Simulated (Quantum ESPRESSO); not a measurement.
# Which axis? Three views of Ti₂O₃

Ti₂O₃ in the trigonal space group R3̄c; a = 5.012 Å and c = 13.797 Å. The picture shows the structure after relaxing cell and atoms with PBEsol with D3(BJ) dispersion in Quantum ESPRESSO.

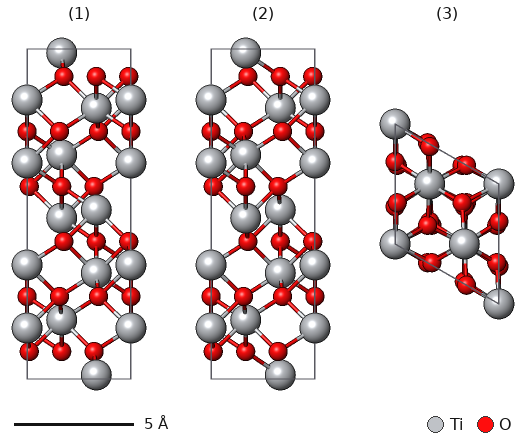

## Read from the plot

1. Which panel looks down c?

## Answers

1. Panel (3). Down c the outline of a hexagonal cell is a rhombus with angles of 60° and 120°, 5.01 Å on a side. The other two show rectangles of 4.34 by 13.80 Å, since a and b make an angle of 120° and so one of them is seen foreshortened.

Atoms that lie behind one another merge in such a view: the 46 balls drawn show at 36 places down a, 36 places down b and 28 places down c.

The relaxed cell's volume is 4.9 % smaller than the measured one.

Measured cost: 2.8 min on 8 MPI ranks of Arm Neoverse V2, shared host (Quantum ESPRESSO's pw.x, cell relaxation, PBEsol-D3(BJ), Ti2O3, 10 atoms, k-mesh 6×6×6, cutoff 544.2 eV).

[This study's Quantum ESPRESSO runs used version 7.5.]
